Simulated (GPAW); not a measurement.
## Angle-resolved view of bilayer T-SnS2

How far below the vacuum do the levels of bilayer T-SnS2 lie, and where along the normal do they sit? Spin–orbit coupling is left out of the bands unless a step names it.

Calculated with GPAW 26.7.0; DFT, PBEsol, PAW datasets of GPAW, plane waves, scalar-relativistic.

## Step 1: Starting point

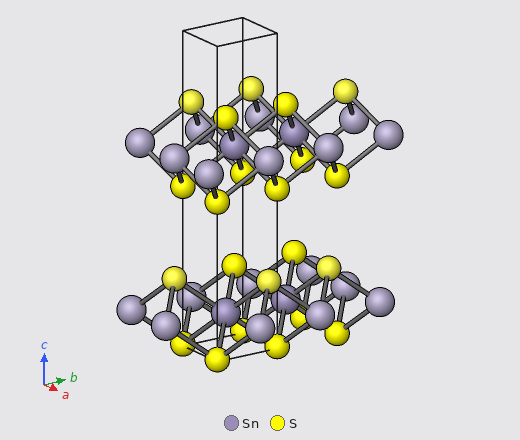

The cell as given, slightly off an axis (tin purple, sulfur yellow). 1×2×1 cells are drawn. Some periodic images of atoms are drawn too.

As a file:

```
Sn S
1.0
     3.67585    0.00000    0.00000
    -1.83792    3.18338    0.00000
     0.00000    0.00000   12.33895
Sn S
2 4
Direct
  0.66667 0.33333 0.12501
  0.33333 0.66667 0.62501
  0.00000 0.00000 0.50659
  0.00000 0.00000 0.00659
  0.33333 0.66667 0.24340
  0.66667 0.33333 0.74340
```

## Step 2: The crystal that the slab is cut from

The crystal itself, as given and without relaxation, is the reference for what the surface changes.

run.py reads:

```python
import json
import numpy as np
from ase import Atoms
from ase.parallel import paropen
from gpaw import GPAW, PW, FermiDirac, Mixer, MixerDif, setup_paths

setup_paths.insert(0, '.')
atoms = Atoms(['Sn', 'Sn', 'S', 'S', 'S', 'S'],
              cell=[[3.675847, 0.0, 0.0], [-1.837923, 3.183377, 0.0], [0.0, 0.0, 12.338949]],
              scaled_positions=[[0.666667, 0.333333, 0.12501], [0.333333, 0.666667, 0.62501], [0.0, 0.0, 0.506588], [0.0, 0.0, 0.006588], [0.333333, 0.666667, 0.243404], [0.666667, 0.333333, 0.743404]],
              pbc=(True, True, True))
params = dict(mode=PW(420),
              xc='PBEsol',
              kpts={'size': (6, 6, 2), 'gamma': True},
              occupations=FermiDirac(0.02),
              nbands=-4,
              maxiter=200,
              txt='gs.txt')
atoms.calc = calc = GPAW(**params)
atoms.get_potential_energy()
ef = calc.get_fermi_level()
nk, ns = len(calc.get_ibz_k_points()), calc.get_number_of_spins()
out = dict(free=atoms.get_potential_energy(force_consistent=True), ef=ef, nel=calc.get_number_of_electrons(), cell=atoms.cell[:], frac=atoms.get_scaled_positions(wrap=False),
           eig=[[calc.get_eigenvalues(k, s) for k in range(nk)] for s in range(ns)], forces=atoms.get_forces(apply_constraint=False))
with paropen('out.json', 'w') as f:
    json.dump(out, f, default=lambda a: a.tolist())
```

On the command line:

```sh
gpaw-setup -f PBEsol Sn > setup.log
gpaw-setup -f PBEsol S > setup.log
OMP_NUM_THREADS=1 mpirun -n 4 gpaw python run.py > run.log
```

Numbers of over 12 decimals in the logs are rounded to 6 here.

Output:

```text
__  _  _
 | _ |_)|_||  |
 |__||  | ||/\| - 26.7.0

units:  Angstrom and eV
cores:  4
OpenMP: True

Versions:

Paths:

Git-hashes:

OMP_NUM_THREADS: 1

Environment variables:
  GPAW_CPUPY:          False
  GPAW_DEBUG:          False
  GPAW_MPI_BACKEND:    cgpaw
  GPAW_MPI_OPTIONS:    None
  GPAW_NO_C_EXTENSION: False
  GPAW_NO_GPU_MPI:     False
  GPAW_TRACE:          False
  GPAW_USE_GPUS:       False

Input parameters:
  mode=PW(ecut=420.0),
  kpts=MonkhorstPack(size=(6, 6, 2), gamma=True),
  maxiter=200,
  nbands=-4,
  occupations=Occupations(name='fermi-dirac', width=0.02, fixmagmom=False),
  xc=XC(name='PBEsol')

Diagonalizing LCAO Hamiltonian
Converting LCAO to pw mode

            S

        Sn

       S

        S

            Sn

       S

Atoms  # Å, Bohr magnetons
|   | symbol |         x |        y |        z |    initial magnetic moments |
|---|--------|-----------|----------|----------|-----------------------------|
| 0 |     Sn |  1.837926 | 1.061125 | 1.542492 | ( 0.0000,  0.0000,  0.0000) |
| 1 |     Sn | -0.000002 | 2.122252 | 7.711967 | ( 0.0000,  0.0000,  0.0000) |
| 2 |      S |  0.000000 | 0.000000 | 6.250763 | ( 0.0000,  0.0000,  0.0000) |
| 3 |      S |  0.000000 | 0.000000 | 0.081289 | ( 0.0000,  0.0000,  0.0000) |
| 4 |      S | -0.000002 | 2.122252 | 3.003350 | ( 0.0000,  0.0000,  0.0000) |
| 5 |      S |  1.837926 | 1.061125 | 9.172824 | ( 0.0000,  0.0000,  0.0000) |

Unit cell  # Å
| periodic |         x |        y |         z |   lengths |     angles |
|----------|-----------|----------|-----------|-----------|------------|
|      yes |  3.675847 | 0.000000 |  0.000000 |  3.675847 |  90.000000 |
|      yes | -1.837923 | 3.183377 |  0.000000 |  3.675847 |  90.000000 |
|      yes |  0.000000 | 0.000000 | 12.338949 | 12.338949 | 119.999992 |

Number of symmetries: 1
Symmetry operations  # r_c * U_cc + t_c -> r_c
|   | kind |            matrix            |
|---|------|------------------------------|
| 0 |  E   |  1, 0, 0,  0, 1, 0,  0, 0, 1 |

BZ-sampling:
  Number of BZ points: 72
  Number of IBZ points: 40

  Monkhorst-Pack size: [6, 6, 2]
  Monkhorst-Pack shift: [0.083333, 0.083333, 0.25]

K-points  # in reciprocal-cell coordinates
|     |                                coordinates |     weight |
|-----|--------------------------------------------|------------|
|   0 | (  0.00000000,   0.00000000,   0.00000000) | 0.01388889 |
|   1 | (  0.00000000,   0.00000000,   0.50000000) | 0.01388889 |
|   2 | (  0.00000000,   0.16666667,   0.00000000) | 0.02777778 |
|   3 | (  0.00000000,   0.16666667,   0.50000000) | 0.02777778 |
|   4 | (  0.00000000,   0.33333333,   0.00000000) | 0.02777778 |
|   5 | (  0.00000000,   0.33333333,   0.50000000) | 0.02777778 |
|   6 | (  0.00000000,   0.50000000,   0.00000000) | 0.01388889 |
|   7 | (  0.00000000,   0.50000000,   0.50000000) | 0.01388889 |
|   8 | (  0.16666667,  -0.33333333,   0.00000000) | 0.02777778 |
|   9 | (  0.16666667,  -0.33333333,   0.50000000) | 0.02777778 |
| ... |                                            |            |
|  39 | (  0.50000000,   0.50000000,   0.50000000) | 0.01388889 |

Plane wave coefficients: 2848
Cutoff: 420.0 eV

Spin-components: 1 (collinear spins)
Bands:           30
Projectors:      32
Spin-degeneracy: 2
Datatype:        complex128

  Storage: CPU
  Wave functions: 54_470_400 bytes (13_617_600 per core)
  Projectors: 47_207_680 bytes (11_801_920 per core)

Parallelization:
  kpt:    4
  domain: 1
  band:   1

Density:
  Valence electrons: 52.0
  Components: 1
  Grid points: [18 18 60]
  Charge: 0.0  # |e|

Potential:
  Grid points: [18 18 60]

species:
  Sn:
    name:    Tin
    Z:       50.0
    valence: 14
    core:    36
    charge:  0.0  # [|e|]
    compensation charges:
      type: gauss
      rc: 0.38  # [Å]
      lmax: 2
    cutoffs:
      filter: 2.23  # [Å]
      core: 2.35  # [Å]
    projectors
    | kind |    occ | energy [eV] | rcut [Å] |
    |------|--------|-------------|----------|
    |   5s |  2.000 |     -10.584 |    1.201 |
    |   5p |  2.000 |      -3.711 |    1.270 |
    |   4d | 10.000 |     -25.798 |    1.185 |
    |    s |        |      16.628 |    1.201 |
    |    p |        |      23.501 |    1.270 |
    |    d |        |       1.413 |    1.185 |

    Using partial waves for Sn as LCAO basis

  S:
    name:    Sulfur
    Z:       16.0
    valence: 6
    core:    10
    charge:  0.0  # [|e|]
    compensation charges:
      type: gauss
      rc: 0.24  # [Å]
      lmax: 2
    cutoffs:
      filter: 1.77  # [Å]
      core: 1.66  # [Å]
    projectors
    | kind |    occ | energy [eV] | rcut [Å] |
    |------|--------|-------------|----------|
    |   3s |  2.000 |     -17.192 |    0.974 |
    |   3p |  4.000 |      -6.978 |    0.979 |
    |    s |        |      10.020 |    0.974 |
    |    p |        |      20.234 |    0.979 |
    |    d |        |       0.000 |    0.900 |

    Using partial waves for S as LCAO basis

Reference energy: -379232.604010  # eV

eigensolver:
  PPCG
  Converge bands: occupied
  niter=2

density mixing:
  MSR1-Mixer
  Pratt-step length: 0.05
  Maximum mixing coefficient: 0.75
  Old densities: 10
  SVD Regularization: 0.005
  Good broyden scale: 1.0
  Trust region scale: 1.0
  Backstep threshold: 4.0
  History deletion threshold: 6.0
  Fourier metric: weight=20.0, sigma=0.015

occupation numbers:
  Fermi-Dirac:
    width: 0.0200  # eV

poisson solver:
  ecut: 3360.0  # eV

xc functional:
  name: PBEsol with 2 nearest neighbor stencil

Initialization done in: 2.390 s

convergence criteria:
- Maximum [total energy] change in last 3 cyles: 0.0005 eV / valence electron
- Maximum integral of absolute [dens]ity change: 0.0001 electrons / valence electron
- Maximum integral of absolute [eigenst]ate change: 4e-08 eV^2 / valence electron
maximum number of iterations: 200

SCF iterations
|iter     |     time |      energy | eigst |  dens |
|---------|----------|-------------|-------|-------|
|iter:   1|       0s |  -29.571940 | +0.17 |       |
|iter:   2|       1s |  -29.422552 | -1.39 | -1.16 |
|iter:   3|       2s |  -28.806110 | -1.57 | -1.21 |
|iter:   4|       3s |  -28.723963 | -1.97 | -1.58 |
|iter:   5|       4s |  -28.716504 | -3.33 | -1.93 |
|iter:   6|       5s |  -28.715902c| -3.94 | -2.48 |
|iter:   7|       6s |  -28.715907c| -5.37 | -3.29 |
|iter:   8|       7s |  -28.715906c| -6.16 | -3.85 |
|iter:   9|       8s |  -28.715907c| -7.04 | -4.15c|
|iter:  10|       9s |  -28.715907c| -7.52c| -4.76c|

Converged in 10 steps
SCF loop duration: 9.837 s (0.984 s/step)
Energy contributions relative to reference atoms: (reference = -379232.604010)

Energy contributions:
  Kinetic:          37.392275
  Coulomb:         -34.849614
  Zero:              0.119823
  External:          0.000000
  Xc:              -31.378390
  Entropy:          -0.000000
  Spinorbit:         0.000000
  ----------------------------
  Free energy:     -28.715907
  Extrapolated:    -28.715907

dipole moment: (-11.801648, -20.441048, -37.802376)  # |e|*Ang

Fermi level: 4.606
Eigenvalues  # (at kpt = [0.000, 0.000, 0.000])
| band index |      eig [eV] | occ [0-2] |
|------------|---------------|-----------|
|          0 |       -16.935 |     2.000 |
|        ... |               |           |
|         18 |         3.173 |     2.000 |
|         19 |         3.236 |     2.000 |
|         20 |         3.236 |     2.000 |
|         21 |         3.566 |     2.000 |
|         22 |         3.566 |     2.000 |
|         23 |         3.640 |     2.000 |
|         24 |         3.640 |     2.000 |
|         25 |         3.728 |     2.000 |
|         26 |         5.698 |     0.000 |
|         27 |         6.676 |     0.000 |
|         28 |         7.353 |     0.000 |
|         29 |         7.437 |     0.000 |

Gap: 1.343 eV
Transition (v -> c):
  (s=0, k=14, n=25, [0.17, 0.17, 0.00]) -> (s=0, k=6, n=26, [0.00, 0.50, 0.00])
Direct/indirect transitions are different
Direct gap: 1.550 eV
Transition at: (s=0, k=6, n=25, [0.00, 0.50, 0.00])

Forces  # eV/Ang
|        x |        y |        z |
|----------|----------|----------|
| -0.00002 |  0.00001 |  0.00040 |  # Sn   0
|  0.00002 | -0.00001 |  0.00040 |  # Sn   1
| -0.00000 |  0.00000 | -0.01615 |  # S    2
|  0.00000 | -0.00000 | -0.01615 |  # S    3
|  0.00001 | -0.00001 |  0.01616 |  # S    4
| -0.00001 |  0.00001 |  0.01616 |  # S    5

Force computation time: 0.121  # s
```

Wall time 14 s (4 MPI ranks of Intel Xeon 6975P-C (Granite Rapids), shared host); 56 s of CPU time.

Numbers from this step:

| Property | Result |
| --- | --- |
| free energy | -28.72 eV |
| Fermi energy | 4.606 eV |
| gap on the k-mesh | 1.343 eV |

At this level the gap is 1.34 eV on the k-mesh of the self-consistent run, which can miss the band edges.

[end of part 1 of 5]

[Logs are printed without paths, hosts, clocks, repeated set-up lines and the standing remarks that a program may print on its own settings, such as how far it seeks lower states.]

[Hosts, paths, dates, database ids (printed as entryN), source tags and the programs' standing remarks are cut or masked in the printed files.]

[Maps of the electrostatic potential energy from the unnamed code leave out the sawtooth potential of an applied field or a dipole correction, so their vacuum need not be flat; work functions include it.]
